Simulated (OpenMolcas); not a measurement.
# Multiconfigurational calculation, with input and output: Fe⁴⁺

- system: Fe⁴⁺, among 6 point charges of −2 e at 1.95 Å, trigonal prism (D3h), axial distortion 1.17, whose field is part of the energies.
- method: state-averaged SS-CASPT2, IPEA shift 0.25, imaginary shift 0.1 hartree, closed shells 3s 3p correlated, active space 4 electrons in the shell 3d, basis ANO-RCC-VDZP, DKH2 scalar Hamiltonian, spin-orbit coupling by RASSI with atomic mean-field integrals (OpenMolcas)

### Output (extracts)
```
--- CASPT2 ---
Orbital specifications:
      -----------------------

      Symmetry species                           1
                                                 a
      Frozen orbitals                            5
      Inactive orbitals                          4
      Active orbitals                            5
      Secondary orbitals                        20
      Deleted orbitals                           0
      Number of basis functions                 34
Type of calculation                        SS-CASPT2
      Fock operator                              state-specific
      IPEA shift                                 0.25
      Real shift                                 0.00
      Imaginary shift                            0.10
      The input orbitals will be transformed to quasi-canonical
Reference energy:       -1280.5306357454
      E2 (Non-variational):      -0.2300900263
      Shift correction:          -0.0000482841
      E2 (Variational):          -0.2301383103
      Total energy:           -1280.7607740557
      Residual norm:              0.0000003319
      Reference weight:           0.96915
      Contributions to the CASPT2 correlation energy
      Active & Virtual Only:         -0.0248040526
      One Inactive Excited:          -0.1143399115
      Two Inactive Excited:          -0.0909460622
Reference energy:       -1280.5306357447
      E2 (Non-variational):      -0.2306582463
      Shift correction:          -0.0000488503
      E2 (Variational):          -0.2307070967
      Total energy:           -1280.7613428414
      Residual norm:              0.0000003551
      Reference weight:           0.96897
      Contributions to the CASPT2 correlation energy
      Active & Virtual Only:         -0.0250143844
      One Inactive Excited:          -0.1146597362
      Two Inactive Excited:          -0.0909841257
::    CASPT2 Root  1     Total energy:  -1280.76077406
::    CASPT2 Root  2     Total energy:  -1280.76134284
::    CASPT2 Root  3     Total energy:  -1280.75803690
::    CASPT2 Root  4     Total energy:  -1280.75803688
::    CASPT2 Root  5     Total energy:  -1280.74864013
--- CASPT2 ---
Orbital specifications:
      -----------------------

      Symmetry species                           1
                                                 a
      Frozen orbitals                            5
      Inactive orbitals                          4
      Active orbitals                            5
      Secondary orbitals                        20
      Deleted orbitals                           0
      Number of basis functions                 34
Type of calculation                        SS-CASPT2
      Fock operator                              state-specific
      IPEA shift                                 0.25
      Real shift                                 0.00
      Imaginary shift                            0.10
      The input orbitals will be transformed to quasi-canonical
Reference energy:       -1280.4114991613
      E2 (Non-variational):      -0.2314812452
      Shift correction:          -0.0000531232
      E2 (Variational):          -0.2315343684
      Total energy:           -1280.6430335297
      Residual norm:              0.0000001697
      Reference weight:           0.96859
      Contributions to the CASPT2 correlation energy
      Active & Virtual Only:         -0.0239553567
      One Inactive Excited:          -0.1209615419
      Two Inactive Excited:          -0.0865643466
Reference energy:       -1280.4096738564
      E2 (Non-variational):      -0.2325271753
      Shift correction:          -0.0000532453
      E2 (Variational):          -0.2325804206
      Total energy:           -1280.6422542770
      Residual norm:              0.0000002414
      Reference weight:           0.96825
      Contributions to the CASPT2 correlation energy
      Active & Virtual Only:         -0.0238545114
      One Inactive Excited:          -0.1227557887
      Two Inactive Excited:          -0.0859168752
::    CASPT2 Root  1     Total energy:  -1280.64303353
::    CASPT2 Root  2     Total energy:  -1280.64225428
::    CASPT2 Root  3     Total energy:  -1280.64225664
::    CASPT2 Root  4     Total energy:  -1280.63882359
::    CASPT2 Root  5     Total energy:  -1280.63877271
::    CASPT2 Root  6     Total energy:  -1280.64094750
::    CASPT2 Root  7     Total energy:  -1280.64092740
::    CASPT2 Root  8     Total energy:  -1280.63901787
::    CASPT2 Root  9     Total energy:  -1280.63902115
::    CASPT2 Root 10     Total energy:  -1280.63574304
::    CASPT2 Root 11     Total energy:  -1280.63581124
::    CASPT2 Root 12     Total energy:  -1280.63993158
::    CASPT2 Root 13     Total energy:  -1280.63780783
::    CASPT2 Root 14     Total energy:  -1280.63780698
::    CASPT2 Root 15     Total energy:  -1280.62870359
::    CASPT2 Root 16     Total energy:  -1280.62870984
::    CASPT2 Root 17     Total energy:  -1280.63070110
::    CASPT2 Root 18     Total energy:  -1280.63070094
::    CASPT2 Root 19     Total energy:  -1280.62853708
::    CASPT2 Root 20     Total energy:  -1280.62846340
::    CASPT2 Root 21     Total energy:  -1280.62902434
::    CASPT2 Root 22     Total energy:  -1280.61800462
::    CASPT2 Root 23     Total energy:  -1280.61796719
::    CASPT2 Root 24     Total energy:  -1280.61645711
::    CASPT2 Root 25     Total energy:  -1280.61636749
::    CASPT2 Root 26     Total energy:  -1280.61267635
::    CASPT2 Root 27     Total energy:  -1280.61259768
::    CASPT2 Root 28     Total energy:  -1280.61242008
::    CASPT2 Root 29     Total energy:  -1280.61242000
::    CASPT2 Root 30     Total energy:  -1280.61246147
--- CASPT2 ---
Orbital specifications:
      -----------------------

      Symmetry species                           1
                                                 a
      Frozen orbitals                            5
      Inactive orbitals                          4
      Active orbitals                            5
      Secondary orbitals                        20
      Deleted orbitals                           0
      Number of basis functions                 34
Type of calculation                        SS-CASPT2
      Fock operator                              state-specific
      IPEA shift                                 0.25
      Real shift                                 0.00
      Imaginary shift                            0.10
      The input orbitals will be transformed to quasi-canonical
Reference energy:       -1280.3510757686
      E2 (Non-variational):      -0.2316983383
      Shift correction:          -0.0000497202
      E2 (Variational):          -0.2317480585
      Total energy:           -1280.5828238271
      Residual norm:              0.0000000788
      Reference weight:           0.96906
      Contributions to the CASPT2 correlation energy
      Active & Virtual Only:         -0.0226523873
      One Inactive Excited:          -0.1249848789
      Two Inactive Excited:          -0.0840610720
Reference energy:       -1280.3510757685
      E2 (Non-variational):      -0.2316193065
      Shift correction:          -0.0000497105
      E2 (Variational):          -0.2316690171
      Total energy:           -1280.5827447856
      Residual norm:              0.0000000788
      Reference weight:           0.96907
      Contributions to the CASPT2 correlation energy
      Active & Virtual Only:         -0.0226687615
      One Inactive Excited:          -0.1249738259
      Two Inactive Excited:          -0.0839767192
::    CASPT2 Root  1     Total energy:  -1280.58282383
::    CASPT2 Root  2     Total energy:  -1280.58274479
::    CASPT2 Root  3     Total energy:  -1280.58281024
::    CASPT2 Root  4     Total energy:  -1280.58279121
::    CASPT2 Root  5     Total energy:  -1280.58656630
::    CASPT2 Root  6     Total energy:  -1280.58384694
::    CASPT2 Root  7     Total energy:  -1280.58385777
::    CASPT2 Root  8     Total energy:  -1280.57966093
::    CASPT2 Root  9     Total energy:  -1280.57961841
::    CASPT2 Root 10     Total energy:  -1280.58011071
::    CASPT2 Root 11     Total energy:  -1280.58010896
::    CASPT2 Root 12     Total energy:  -1280.58624613
::    CASPT2 Root 13     Total energy:  -1280.58612297
::    CASPT2 Root 14     Total energy:  -1280.56854658
::    CASPT2 Root 15     Total energy:  -1280.56877329
::    CASPT2 Root 16     Total energy:  -1280.58109761
::    CASPT2 Root 17     Total energy:  -1280.58260304
::    CASPT2 Root 18     Total energy:  -1280.58260106
::    CASPT2 Root 19     Total energy:  -1280.58054637
::    CASPT2 Root 20     Total energy:  -1280.58067992
::    CASPT2 Root 21     Total energy:  -1280.57784966
::    CASPT2 Root 22     Total energy:  -1280.57781527
::    CASPT2 Root 23     Total energy:  -1280.57021032
::    CASPT2 Root 24     Total energy:  -1280.54073116
::    CASPT2 Root 25     Total energy:  -1280.54073129
::    CASPT2 Root 26     Total energy:  -1280.53324429
::    CASPT2 Root 27     Total energy:  -1280.53312702
::    CASPT2 Root 28     Total energy:  -1280.53174235
::    CASPT2 Root 29     Total energy:  -1280.50833186
::    CASPT2 Root 30     Total energy:  -1280.50606321
```

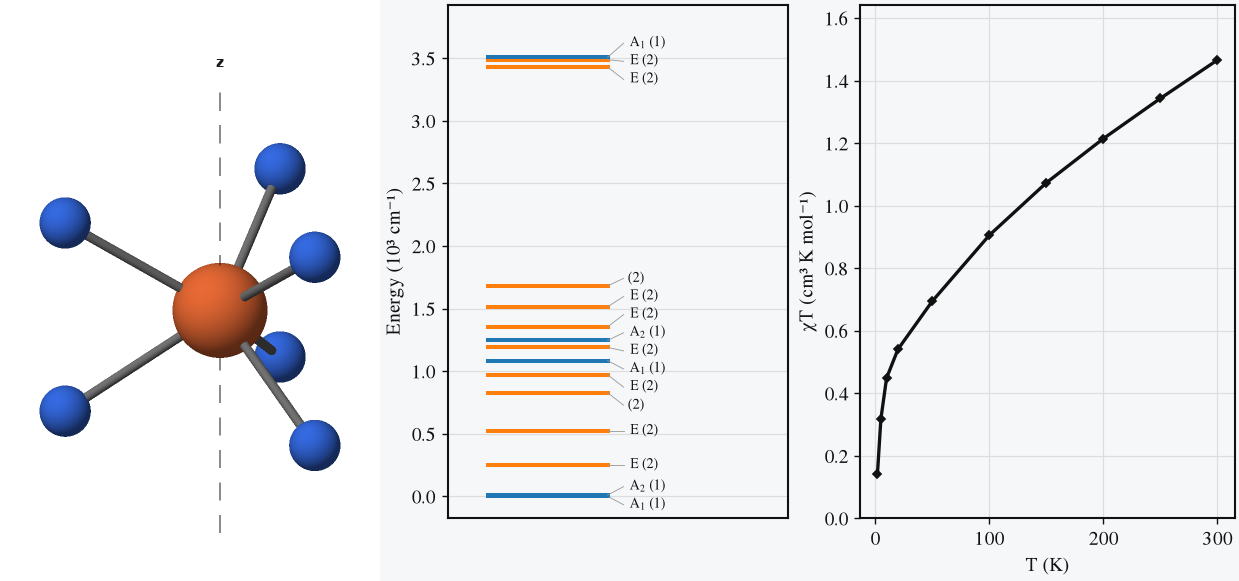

Fig. 1: Fe⁴⁺ (3d⁴) among 6 point charges of −2 e at 1.95 Å, arranged as: trigonal prism (D3h), axial distortion 1.17, with its levels and susceptibility. Labels give the representation in O, Td, D4 or D3 as the site allows (double group for half-integer spin) where it could be assigned and, in brackets, the degeneracy; spin-free states, where drawn, share the zero of the spin-orbit levels. Powder susceptibility by Van Vleck's formula. The ground level is A₁, non-degenerate, 100 % from states of spin multiplicity 5. The next level lies at 9.8 cm⁻¹ (A₂). χT is 0.142 cm³ K mol⁻¹ at 2 K and 1.47 at 300 K, an effective moment of 3.42 μB.

### Input file
```
&GATEWAY
Coord
1

Fe 0.0 0.0 0.0
Basis=ANO-RCC-VDZP
Group=NoSym
NoMove
AngMom=0.0 0.0 0.0
AMFI
XField
6 Angstrom 0
1.643643 0.000000 1.049255 -2.000000
-0.821822 1.423437 1.049255 -2.000000
-0.821822 -1.423437 1.049255 -2.000000
1.643643 0.000000 -1.049255 -2.000000
-0.821822 1.423437 -1.049255 -2.000000
-0.821822 -1.423437 -1.049255 -2.000000
&SEWARD
&RASSCF
FileOrb=start.orb
Symmetry=1
Spin=5
nActEl=4 0 0
Inactive=9
Ras2=5
CIRoot=5 5 1
SDav=5
CIMx=300
Iter=120 100
PrWF=0.3
OrbListing=Nothing
MaxOrb=0
>>> COPY $Project.JobIph JOB001
&RASSCF
FileOrb=start.orb
Symmetry=1
Spin=3
nActEl=4 0 0
Inactive=9
Ras2=5
CIRoot=45 45 1
SDav=45
CIMx=300
Iter=120 100
PrWF=0.3
OrbListing=Nothing
MaxOrb=0
>>> COPY $Project.JobIph JOB002
&RASSCF
FileOrb=start.orb
Symmetry=1
Spin=1
nActEl=4 0 0
Inactive=9
Ras2=5
CIRoot=50 50 1
SDav=50
CIMx=300
Iter=120 100
PrWF=0.3
OrbListing=Nothing
MaxOrb=0
>>> COPY $Project.JobIph JOB003
&RASSI
NrOfJobIphs=3 5 45 50
1 2 3 4 5
1 2 3 4 5 6 7 8 9 10 11 12 13 14 15 16 17 18 19 20 21 22 23 24 25 26 27
28 29 30 31 32 33 34 35 36 37 38 39 40 41 42 43 44 45
1 2 3 4 5 6 7 8 9 10 11 12 13 14 15 16 17 18 19 20 21 22 23 24 25 26 27
28 29 30 31 32 33 34 35 36 37 38 39 40 41 42 43 44 45 46 47 48 49 50
IphNames
JOB001
JOB002
JOB003
EJob
SpinOrbit
DIPRint=1.0
SOCoupling=1000.0
Subsets=2
Property=9
'ANGMOM' 1 'ANGMOM' 2 'ANGMOM' 3 'MLTPL  1' 1 'MLTPL  1' 2 'MLTPL  1' 3
'AMFI' 1 'AMFI' 2 'AMFI' 3
SOProperty=3
'ANGMOM' 1 'ANGMOM' 2 'ANGMOM' 3
>>> COPY JOB001 $Project.JobIph
&CASPT2
Multistate=5 1 2 3 4 5
NoMult
Frozen=5
IPEA=0.25
Imaginary=0.1
MaxIter=60
WThr=0.0 0.3 0.05
PrWF=0.5
NoMix
>>> COPY JOB002 $Project.JobIph
&CASPT2
Multistate=45 1 2 3 4 5 6 7 8 9 10 11 12 13 14 15 16 17 18 19 20 21 22
23 24 25 26 27 28 29 30 31 32 33 34 35 36 37 38 39 40 41 42 43 44 45
NoMult
Frozen=5
IPEA=0.25
Imaginary=0.1
MaxIter=60
WThr=0.0 0.3 0.05
PrWF=0.5
NoMix
>>> COPY JOB003 $Project.JobIph
&CASPT2
Multistate=50 1 2 3 4 5 6 7 8 9 10 11 12 13 14 15 16 17 18 19 20 21 22
23 24 25 26 27 28 29 30 31 32 33 34 35 36 37 38 39 40 41 42 43 44 45 46
47 48 49 50
NoMult
Frozen=5
IPEA=0.25
Imaginary=0.1
MaxIter=60
WThr=0.0 0.3 0.05
PrWF=0.5
NoMix
```

The file start.orb holds starting orbitals from an earlier step. A driver script formed the levels outside the program, from RASSI's spin-orbit matrix and the CASPT2 energies (for multi-state variants, the effective Hamiltonian), averaged over the components of each term or state. The log and the time are those of the CASPT2 step.

Command:
```bash
OMP_NUM_THREADS=1 MOLCAS_MEM=1689 MOLCAS_PROJECT=a pymolcas a.inp > a.log  # once for each step of the input, in one work folder
```

### Summary

- outcome: converged
- energy of the lowest spin-free term: −1280.76106 hartree
- energy of the lowest spin-orbit level: −1280.76415 hartree
- CASPT2 correlation energy: −0.2304 hartree
- largest spread among components of a term: 124.8 cm⁻¹
- lowest reference weight: 0.957
- hardware: 1 thread of Intel Xeon @ 2.50GHz (Skylake/Cascade Lake), 64 GiB of memory available, shared host
- wall time: 10 s

### Remarks

The components of ⁵E, which symmetry makes degenerate, are split by 125 cm⁻¹ in CASPT2, and those of 2 more by over 50 cm⁻¹. This is an artefact; the levels of such states rest on averages and are uncertain by about as much. To bear in mind: point charges lack covalency, field too small at true ligand charges; small active space favours high spin, ground spin may be wrong.
